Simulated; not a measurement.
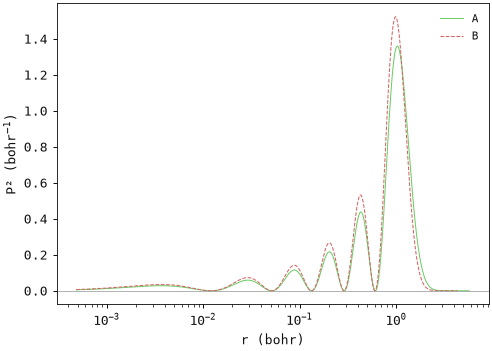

Two charge states of rutherfordium were computed: Rf¹²⁺ in [Rn] 5f6 (5f5/2: 6); Rf⁶⁺ in [Rn] 5f12 (5f5/2: 6, 5f7/2: 6). The calculation used the in-house radial solver at this level: Dirac Kohn-Sham, PBE, spin-unpolarised, spherical densities, point nucleus.

The plot shows P² of the 6s orbital in both runs (large components where relativistic).

### Assign A and B.

A is Rf⁶⁺ in [Rn] 5f12 (5f5/2: 6, 5f7/2: 6) (⟨r⟩ = 1.11 bohr, eigenvalue −152.3 eV); B is Rf¹²⁺ in [Rn] 5f6 (5f5/2: 6) (⟨r⟩ = 1.03 bohr, eigenvalue −278.9 eV). Fewer electrons screen less, so the orbital shrinks.

Of two timed runs behind this, the shorter took 0.24 s of wall time and the longer 0.25 s, on one thread (processor not recorded).
